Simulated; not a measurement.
# Refractive index and extinction of LiTaO₃

LiTaO₃, trigonal, space group R3c (No. 161), with a = 5.154 Å and c = 13.783 Å. The run used r²SCAN, from independent transitions between the bands, on a mesh of 6 × 6 × 6 k-points, with Gaussian lines of 0.17 eV full width. The curves follow from the dielectric function for the field across the optic axis.

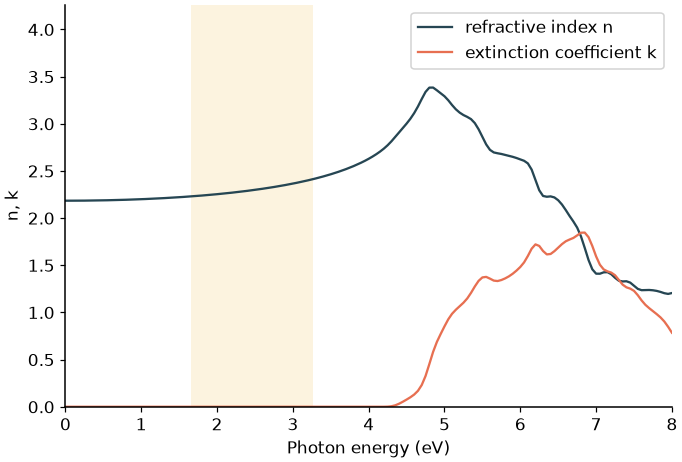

Far below the gap n is 2.18, and at 3 eV it has grown to 2.37. The smallest vertical gap on the mesh is 4.37 eV. n is largest at 4.8 eV, with 3.38. Visible light is shaded. All of it lies below the calculated gap, so a perfect crystal would be colourless at this level.

Weak waves in the curves can still stem from the k-mesh. Excitons, which would raise the index near the gap, are left out. Local fields are left out too. Since r²SCAN tends to underestimate gaps, a measured index is probably lower. Spin–orbit coupling, sizeable for Ta, isn't included.

Cost of the run (SCF and optical response, r2SCAN, LiTaO3, 10 atoms, k-mesh 5×5×5, cutoff 500 eV, dense mesh 6×6×6): 47 s of wall time on 4 threads of Intel Xeon Platinum 8488C (Sapphire Rapids), shared host.
